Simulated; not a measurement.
# MgS: zone-centre modes as displacements

MgS in the hexagonal space group P6₃mc, with a = 3.984 Å and c = 6.356 Å. The arrows show how the atoms move in two of the vibrations at the zone centre; half a period later all arrows turn round. Modes computed with LDA by linear response.

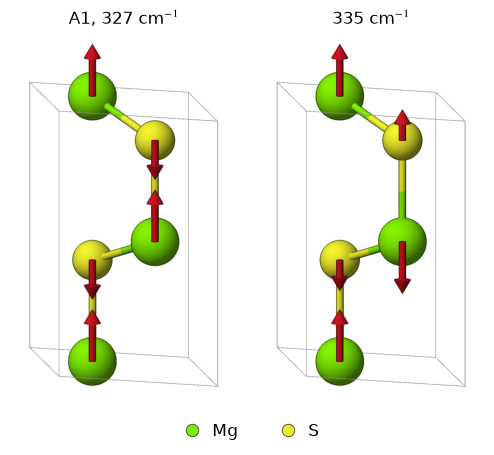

- The A1 mode at 327 cm⁻¹: Mg has 57 % of the kinetic energy.
- The mode at 335 cm⁻¹: Mg has 68 % of the kinetic energy. It absorbs no infrared light.
- For polar vibrations these are the transverse frequencies; the longitudinal partner, which the crystal's own electric field lifts, lies higher.

This is not the usual form of MgS, which has the space group Fm3̄m.

The run (DFPT phonons, LDA, MgS, 4 atoms, k-mesh 6×6×4, cutoff 420 eV) took 26 s on 4 threads of Arm Neoverse V1, shared host.
